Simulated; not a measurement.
# CaO: single-point calculation (part 1 of 2)

The run: single-point calculation of CaO (slab, 24 atoms in the cell). Method and program: DFT PBE+D3(BJ), scalar-relativistic, plane waves, PAW, no spin polarisation.

The structure derives from an entry of the Crystallography Open Database. It belongs to a series of runs on one base structure; here: the slab at its places in the relaxed adsorbed structure. Figures and captions count atoms from 1; the log counts them from 0 in places.

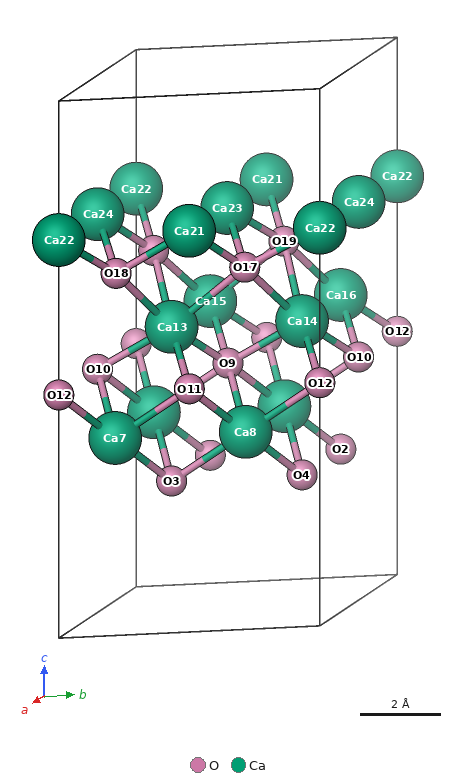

*The structure (ball-and-stick view of the cell of the calculation, with the vacuum cut short, seen slightly off an axis; atoms are numbered from 1 in the order of the input).*

Key numbers:

```json
{"quantity": "outcome", "value": "converged"}
{"quantity": "electrons treated", "value": "192"}
{"quantity": "free energy", "value": "−28635.2499 eV"}
{"quantity": "work function, top face", "value": "3.96 eV"}
{"quantity": "work function, bottom face", "value": "9.53 eV"}
{"quantity": "Fermi energy", "value": "−1.016 eV"}
{"quantity": "gap on the k-point mesh", "value": "none (metallic)"}
{"quantity": "work function (upper face)", "value": "3.96 eV"}
{"quantity": "largest force (length of the vector)", "value": "3.683 eV/Å"}
{"quantity": "hardware", "value": "4 threads of Arm Neoverse V1, 24 GiB of memory available, shared host"}
{"quantity": "wall time", "value": "66 s (CPU time 4.3 min)"}
{"quantity": "peak memory", "value": "2.2 GiB"}
```

Input:
```yaml
crystal:
  lattice:
    - [6.7646985745, 0.0, 0.0]
    - [-3.3823492873, 5.8584008145, 0.0]
    - [0.0, 0.0, 24.9041915714]
  atoms:
    - { symbol: O, position: [0.1666666667, 0.3333333333, 0.3212310657] }
    - { symbol: O, position: [0.1666666667, 0.8333333333, 0.3212310657] }
    - { symbol: O, position: [0.6666666667, 0.3333333333, 0.3212310657] }
    - { symbol: O, position: [0.6666666667, 0.8333333333, 0.3212310657] }
    - { symbol: Ca, position: [0.3333333333, 0.1666666667, 0.3766770862] }
    - { symbol: Ca, position: [0.3333333333, 0.6666666667, 0.3766770862] }
    - { symbol: Ca, position: [0.8333333333, 0.1666666667, 0.3766770862] }
    - { symbol: Ca, position: [0.8333333333, 0.6666666667, 0.3766770862] }
    - { symbol: O, position: [0.5, 0.5, 0.4321231066] }
    - { symbol: O, position: [0.5, 0.0, 0.4321231066] }
    - { symbol: O, position: [0.0, 0.5, 0.4321231066] }
    - { symbol: O, position: [0.0, 0.0, 0.4321231066] }
    - { symbol: Ca, position: [0.6671386943, 0.33339082, 0.4806535867] }
    - { symbol: Ca, position: [0.6667899375, 0.8331852084, 0.4802512355] }
    - { symbol: Ca, position: [0.1665494311, 0.3334158562, 0.4806554939] }
    - { symbol: Ca, position: [0.1665819852, 0.8328422467, 0.4806534964] }
    - { symbol: O, position: [0.8361204181, 0.6637909354, 0.5470701263] }
    - { symbol: O, position: [0.8364215582, 0.1710379046, 0.5469933651] }
    - { symbol: O, position: [0.3289379726, 0.6635220942, 0.5469973397] }
    - { symbol: O, position: [0.334040891, 0.165837336, 0.5440715635] }
    - { symbol: Ca, position: [0.0004800642, 0.4994548569, 0.5955393223] }
    - { symbol: Ca, position: [0.0036024388, 0.0010106862, 0.5925040702] }
    - { symbol: Ca, position: [0.498878679, 0.4962462818, 0.5924995731] }
    - { symbol: Ca, position: [0.4995869999, 0.000338247, 0.5924396316] }
basis:
  ecutwfc: 420
kpoints:
  mp_grid: { grid: [3, 3, 1] }
hamiltonian:
  xc: pbe
  dispersion: d3bj
scf:
  occupations: { method: gaussian, width: 0.05 }
output:
  forces: true
  eigenvalues: true
  write_density: true
  volumetric_format: npy
efield:
  axis: 3
  dipole_correction: true
  ramp_width: 0.04
```

Launch command:
```bash
dft run input.yaml --threads 4 --pin off --max-ram 10240MiB --backend cpu --events-out ev --progress --plain --runs-dir out
```

Log:
```
Engine: dft, aarch64-unknown-linux-gnu
Pseudopotentials: kind: paw
Pseudopotential: O, paw, valence charge 6, recommended cutoff 420 eV (normal), O.paw
Pseudopotential: Ca, paw, valence charge 10, recommended cutoff 420 eV (normal), Ca.paw
Functional definition: PBE
  parameter kappa = 0.804
  parameter beta = 0.06672455060314922
  exchange = pbe_x(kappa = kappa, mu = beta*pi^2/3)
  correlation = pbe_c(beta = beta)
Crystal: 24 atoms, lattice volume = 986.961 Å³
Basis set: ecut = 420 eV, 19355 PW (Γ), exchange–correlation on 96×96×360 points (8 copies of the dense FFT grid, shifted against one another)
Bands: 120, of which v1, the nominal top of the filled ones, is band 96 counted from 1 (95 counted from 0)
Symmetry: 1 space group operations
Space group: P1 (ITA 1), of the structure as read, at distance tolerance 1.0e-4 Å
k-points: 5 of 9 (time reversal used)
Non-local potential: O, projectors of the file, l = 0: 2, l = 1: 2, l = 2: 1
Non-local potential: Ca, projectors of the file, l = 0: 3, l = 1: 2, l = 2: 2
PAW form: soft (Blöchl's): semilocal exchange-correlation on the pseudo side does not see the compensation charge
PAW one-centre angular grid: O, 110 points (default); XC on 64 Gauss nodes
PAW one-centre angular grid: Ca, 110 points (default); XC on 64 Gauss nodes
Initial density: superposition of atomic densities (neutral atoms: chi_scale 0, normalization atom), corrected by the library's trained network
Initial wavefunctions: pseudopotential atomic-orbital guess
Functional: x = pbe(κ = 0.804, μ = 0.2195149727645171), c = pbe(β = 0.06672455060314922)
SCF iter   1: F=—  HF=-28635.942754 eV  |F-HF|=—  |Δ(HF+E_count)|=         —  Δρ=1.53e-2  dr2=2.49e1  ethr=1.77e-3  p=1.155 e·Å  D=2.12e-1 V/Å  ΔV_dip=-5.28 eV  dr2_dipole=1.16e1  V_vac-E_F(+/−)=4.24/9.52 eV  ⟨swp⟩=12.6  Hψ=3729  notcnv=0  defer=71
efield: sawtooth ramp at fractional position 0.9384 (placed from the atoms, in the widest stretch of the axis that holds none; the zero of the levels goes with the place), width 0.0400; the density the first Hamiltonian is built on has a dipole p = 1.155 e·Å; the dipole correction subtracts the counter field D = 2.12e-1 V/Å, which shifts the + side's vacuum level by -5.28 eV against the − side's; the planar-averaged density in the ramp window peaks in size at 1.0e-5 e/Å³
preconditioner: auto → LDOS  [insulator: Δε(μ)=0.077 eV  Ē_g=15.548 eV  σ=0.050 eV  W_gap=0.69  n_scr=148 (ndim 8)  ℏωp=15.3 eV  f_vac=0.581  D(μ)=18.56/eV (n_scr^D=80)  ε∞_Penn≈2.0  β→1.0]
SCF iter   2: F=—  HF=-29739.105114 eV  |F-HF|=—  |Δ(HF+E_count)|=    1.10e3  Δρ=4.35e-1  dr2=4.67e4  ethr=1.77e-3  p=8.502 e·Å  D=1.56e0 V/Å  ΔV_dip=-38.82 eV  dr2_dipole=3.53e4  V_vac-E_F(+/−)=-8.52/30.30 eV  ⟨swp⟩=45.4  Hψ=15789  notcnv=6  defer=84  recentre
SCF iter   3: F=—  HF=-28635.309360 eV  |F-HF|=—  |Δ(HF+E_count)|=    1.10e3  Δρ=4.98e-3  dr2=3.66e-1  ethr=1.77e-3  p=1.253 e·Å  D=2.30e-1 V/Å  ΔV_dip=-5.72 eV  dr2_dipole=8.79e-3  V_vac-E_F(+/−)=3.72/9.44 eV  ⟨swp⟩=16.8  Hψ=7558  notcnv=0  defer=70
SCF iter   4: F=—  HF=-28635.277154 eV  |F-HF|=—  |Δ(HF+E_count)|=   3.22e-2  Δρ=3.64e-3  dr2=1.75e-1  ethr=1.91e-4  p=1.128 e·Å  D=2.07e-1 V/Å  ΔV_dip=-5.15 eV  dr2_dipole=1.29e-2  V_vac-E_F(+/−)=4.31/9.47 eV  ⟨swp⟩=4.2  Hψ=983  notcnv=0  defer=79
SCF iter   5: F=—  HF=-28635.268576 eV  |F-HF|=—  |Δ(HF+E_count)|=   8.58e-3  Δρ=2.86e-3  dr2=1.45e-1  ethr=9.14e-5  p=1.036 e·Å  D=1.90e-1 V/Å  ΔV_dip=-4.73 eV  dr2_dipole=5.30e-4  V_vac-E_F(+/−)=4.76/9.50 eV  ⟨swp⟩=3.0  Hψ=797  notcnv=0  defer=79
SCF iter   6: F=—  HF=-28635.260203 eV  |F-HF|=—  |Δ(HF+E_count)|=   8.37e-3  Δρ=1.49e-3  dr2=4.82e-2  ethr=7.53e-5  p=1.025 e·Å  D=1.88e-1 V/Å  ΔV_dip=-4.68 eV  dr2_dipole=7.21e-3  V_vac-E_F(+/−)=4.83/9.52 eV  ⟨swp⟩=1.8  Hψ=716  notcnv=0  defer=79
SCF iter   7: F=—  HF=-28635.252247 eV  |F-HF|=—  |Δ(HF+E_count)|=   7.96e-3  Δρ=1.33e-3  dr2=1.10e-1  ethr=2.51e-5  p=1.115 e·Å  D=2.04e-1 V/Å  ΔV_dip=-5.09 eV  dr2_dipole=2.50e-2  V_vac-E_F(+/−)=4.44/9.53 eV  ⟨swp⟩=3.4  Hψ=733  notcnv=0  defer=79  recentre
SCF iter   8: F=—  HF=-28635.252675 eV  |F-HF|=—  |Δ(HF+E_count)|=   4.28e-4  Δρ=1.30e-3  dr2=1.53e-2  ethr=2.51e-5  p=1.099 e·Å  D=2.02e-1 V/Å  ΔV_dip=-5.02 eV  dr2_dipole=4.02e-3  V_vac-E_F(+/−)=4.50/9.53 eV  ⟨swp⟩=2.2  Hψ=528  notcnv=0  defer=79
SCF iter   9: F=—  HF=-28635.249946 eV  |F-HF|=—  |Δ(HF+E_count)|=   2.73e-3  Δρ=5.61e-4  dr2=4.48e-3  ethr=7.96e-6  p=1.166 e·Å  D=2.14e-1 V/Å  ΔV_dip=-5.32 eV  dr2_dipole=3.30e-3  V_vac-E_F(+/−)=4.20/9.53 eV  ⟨swp⟩=3.0  Hψ=580  notcnv=0  defer=78
SCF iter  10: F=—  HF=-28635.250289 eV  |F-HF|=—  |Δ(HF+E_count)|=   3.44e-4  Δρ=2.15e-4  dr2=1.88e-3  ethr=2.34e-6  p=1.214 e·Å  D=2.23e-1 V/Å  ΔV_dip=-5.54 eV  dr2_dipole=3.60e-4  V_vac-E_F(+/−)=3.99/9.53 eV  ⟨swp⟩=3.0  Hψ=727  notcnv=0  defer=78
SCF iter  11: F=—  HF=-28635.250342 eV  |F-HF|=—  |Δ(HF+E_count)|=   5.24e-5  Δρ=1.27e-4  dr2=1.67e-3  ethr=9.78e-7  p=1.216 e·Å  D=2.23e-1 V/Å  ΔV_dip=-5.55 eV  dr2_dipole=5.71e-4  V_vac-E_F(+/−)=3.98/9.53 eV  ⟨swp⟩=2.0  Hψ=612  notcnv=0  defer=78
SCF iter  12: F=—  HF=-28635.250324 eV  |F-HF|=—  |Δ(HF+E_count)|=   1.80e-5  Δρ=7.85e-5  dr2=3.65e-4  ethr=8.71e-7  p=1.218 e·Å  D=2.23e-1 V/Å  ΔV_dip=-5.56 eV  dr2_dipole=1.17e-4  V_vac-E_F(+/−)=3.97/9.53 eV  ⟨swp⟩=1.4  Hψ=531  notcnv=0  defer=78
SCF iter  13: F=—  HF=-28635.250357 eV  |F-HF|=—  |Δ(HF+E_count)|=   3.37e-5  Δρ=4.82e-5  dr2=3.61e-5  ethr=1.90e-7  p=1.219 e·Å  D=2.24e-1 V/Å  ΔV_dip=-5.57 eV  dr2_dipole=6.22e-6  V_vac-E_F(+/−)=3.97/9.53 eV  ⟨swp⟩=2.4  Hψ=661  notcnv=0  defer=78
SCF iter  14: F=—  HF=-28635.249912 eV  |F-HF|=—  |Δ(HF+E_count)|=   4.46e-4  Δρ=4.38e-5  dr2=8.46e-6  ethr=1.88e-8  p=1.219 e·Å  D=2.24e-1 V/Å  ΔV_dip=-5.57 eV  dr2_dipole=3.73e-7  V_vac-E_F(+/−)=3.97/9.53 eV  ⟨swp⟩=2.2  Hψ=846  notcnv=0  defer=78
SCF iter  15: F=—  HF=-28635.249913 eV  |F-HF|=—  |Δ(HF+E_count)|=   1.62e-6  Δρ=2.24e-5  dr2=3.62e-6  ethr=4.41e-9  p=1.219 e·Å  D=2.24e-1 V/Å  ΔV_dip=-5.57 eV  dr2_dipole=1.05e-7  V_vac-E_F(+/−)=3.97/9.53 eV  ⟨swp⟩=2.0  Hψ=644  notcnv=0  defer=78
SCF iter  16: F=—  HF=-28635.249914 eV  |F-HF|=—  |Δ(HF+E_count)|=   8.44e-7  Δρ=1.14e-5  dr2=1.46e-6  ethr=1.88e-9  p=1.219 e·Å  D=2.24e-1 V/Å  ΔV_dip=-5.57 eV  dr2_dipole=7.76e-8  V_vac-E_F(+/−)=3.97/9.53 eV  ⟨swp⟩=2.2  Hψ=557  notcnv=0  defer=78
SCF iter  17: F=—  HF=-28635.249915 eV  |F-HF|=—  |Δ(HF+E_count)|=   4.85e-7  Δρ=1.22e-5  dr2=1.06e-6  ethr=7.62e-10  p=1.220 e·Å  D=2.24e-1 V/Å  ΔV_dip=-5.57 eV  dr2_dipole=3.66e-8  V_vac-E_F(+/−)=3.97/9.53 eV  ⟨swp⟩=2.0  Hψ=588  notcnv=0  defer=78
SCF iter  18: F=—  HF=-28635.249915 eV  |F-HF|=—  |Δ(HF+E_count)|=   5.28e-7  Δρ=5.42e-6  dr2=2.84e-7  ethr=5.50e-10  p=1.220 e·Å  D=2.24e-1 V/Å  ΔV_dip=-5.57 eV  dr2_dipole=1.50e-8  V_vac-E_F(+/−)=3.97/9.53 eV  ⟨swp⟩=2.0  Hψ=595  notcnv=0  defer=78
SCF iter  19: F=—  HF=-28635.249916 eV  |F-HF|=—  |Δ(HF+E_count)|=   6.97e-7  Δρ=4.81e-6  dr2=2.47e-7  ethr=5.21e-11  p=1.220 e·Å  D=2.24e-1 V/Å  ΔV_dip=-5.57 eV  dr2_dipole=2.25e-8  V_vac-E_F(+/−)=3.97/9.53 eV  ⟨swp⟩=34.0  Hψ=5653  notcnv=0
SCF iter  20: F=-28635.249916 eV  HF=-28635.249916 eV  |F-HF|=3.61e-7  |Δ(HF+E_count)|=   1.54e-7  Δρ=2.98e-6  dr2=7.78e-8  ethr=5.21e-11  p=1.220 e·Å  D=2.24e-1 V/Å  ΔV_dip=-5.57 eV  dr2_dipole=2.10e-9  V_vac-E_F(+/−)=3.97/9.53 eV  ⟨swp⟩=5.6  Hψ=2015  notcnv=0
SCF 1 converged in 20 iterations: F = -28635.249916 eV  dr2 = 7.78e-8
  greatest PAW one-centre occupation: 0.996 electrons in one spin orbital (limit 2), on the Ca atom at site 20 (counted from 0), in its partial waves of l = 0
```

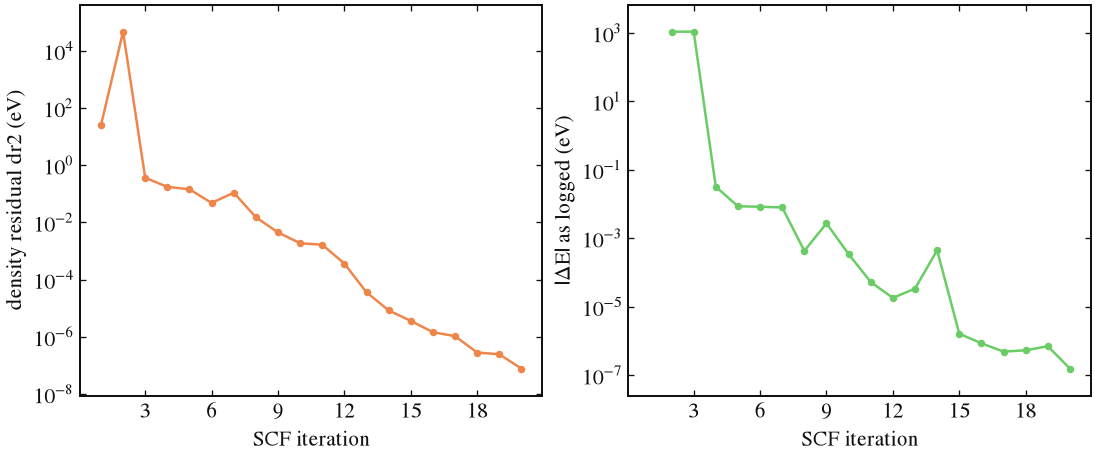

*Convergence of the self-consistent field: density residual dr2 and size of the energy change against the SCF iteration.*

The residual falls unevenly and jumps up by a factor of two or more 2 times on the way down.

```
SCF converged after 20 iterations
Free energy (F): -28635.249916 eV
Harris-Foulkes:  -28635.249916 eV  (|F-HF|=3.61e-7)
Internal energy: -28635.203814 eV  (E = F + TS)
E sigma→0 (E₀):  -28635.226865 eV
Entropy (-TS):   -0.046102 eV (-1.921 meV/atom)
Fermi energy:    -1.015675 eV
Dipole field:    D = 0.223654 V/Å  (p = 1.219875 e·Å, saw-weighted, corrected)
Work function:   Φ+ = 3.9650 eV   Φ− = 9.5349 eV
Levels:          The Fermi level and band energies are counted from a zero that moves with the ramp; work functions are not
--- Per-component energies (eV) ---
  E_band       = -3324.127488
  E_kinetic    = 5457.468072
  E_local      = -169140.627001  (includes V_loc(G=0)·N_el)
  E_nonlocal   = 1343.041983
  E_hartree    = 81711.106414
  E_xc         = -2546.530895
  E_vxc        = -3202.640189  (∫ρ·V_xc dr)
  E_paw        = -12192.579506  (= ΣΔE_a)
  E_vpaw       = -1197.195403  (= ΣTr[D̂ρ^β])
  E_aug_tail   = 0.028515  (compensation charges beyond the density's cutoff)
  E_efield     = 0.136415  (sawtooth field / dipole correction)
  E_vefield    = -6.413227  (∫n·V_field dr)
  E_ewald      = 66737.534592
  E_disp       = -4.782403  (pairwise vdW)
  E_smearing   = -0.046102  (= −TS)
  E_closure    = 0.000000  (closes the sum)
  Σ components = -28635.249916   (vs F -28635.249916, Δ=0.00e0)
```
